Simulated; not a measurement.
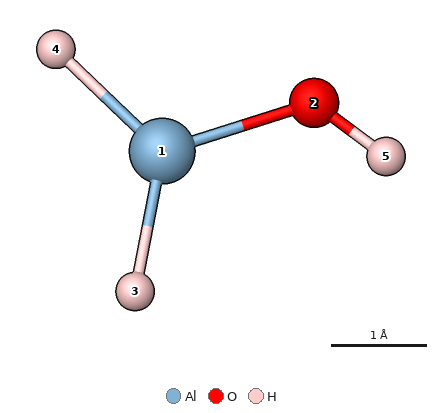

Fig. 1: The input geometry (ball-and-stick view, seen at a tilt; atoms are numbered from 1 in the order of the input). Sticks mark near contacts. Bond lengths as drawn: Al–H 1.58 to 1.59 Å, Al–O 1.70 Å and H–O 0.96 Å.

Single-point calculation, with input and output: AlH$_{3}$O

System: AlH$_{3}$O.
Method: RKS SPW92 (LDA)/def2-TZVPP.

The geometry comes from this level: PBE0-D4/def2-TZVP.

### The input
```yaml
crystal:
  periodic: [false, false, false]
  atoms:
    - {symbol: Al, position_ang: [-0.347140, 0.977561, -0.628822]}
    - {symbol: O, position_ang: [1.216114, 0.486538, -1.065653]}
    - {symbol: H, position_ang: [-1.601429, 0.340928, -1.359462]}
    - {symbol: H, position_ang: [-0.437419, 2.066088, 0.508503]}
    - {symbol: H, position_ang: [1.390977, -0.166068, -1.741601]}
basis:
  gaussian: {orbitals: def2-TZVPP}
hamiltonian: {xc: lda}
```

Launch command:
```bash
dft run in.yaml --threads 4 --pin off --events-out ev --progress --plain --max-ram 9574MiB
```

### Log
```
Functional definition: SPW92
  name "SPW92"
  cite "Dirac, Proc. Camb. Phil. Soc. 26, 376 (1930) doi:10.1017/S0305004100016108"
  cite "Slater, Phys. Rev. 81, 385 (1951) doi:10.1103/PhysRev.81.385"
  cite "Perdew & Wang, Phys. Rev. B 45, 13244 (1992) doi:10.1103/PhysRevB.45.13244"
  exchange = slater_x
  correlation = pw_c
597 factors; their error is unknown
mean field evaluation 1: about -8643.2226 eV, gradient 6.7e1 eV
mean field evaluation 2: about -8573.1643 eV, gradient 1.7e2 eV
mean field evaluation 4: about -8650.7641 eV, gradient 4.6e0 eV
mean field evaluation 8: about -8650.8481 eV, gradient 4.2e-2 eV
mean field evaluation 16: about -8650.8432 eV, gradient 3.2e-5 eV
mean field -8650.84322922 eV, -317.9126249217 hartree, gradient 3.2e-5 eV, S^2 0.000000; 0 other end points of the search recorded, 0 dependent functions left out
reference -8650.84326640 eV, -317.9126262880 hartree; 12, 12 occupied and 103, 103 virtual orbitals, 597 factors
Total energy: -8650.84326640 eV, -317.9126262880 hartree
```

### Summary

- outcome: converged
- total energy: −8650.8433 eV
- SCF solution under orbital rotations: stable
- hardware: 4 threads of Intel Xeon, 163 GiB of memory available, shared host
- peak memory: 0.43 GiB

Time and hardware: the run behind this (5 atoms in its input) took 0.25 s (wall time) on 4 threads of Intel Xeon 6975P-C. The machine was shared, and the program was a development build.
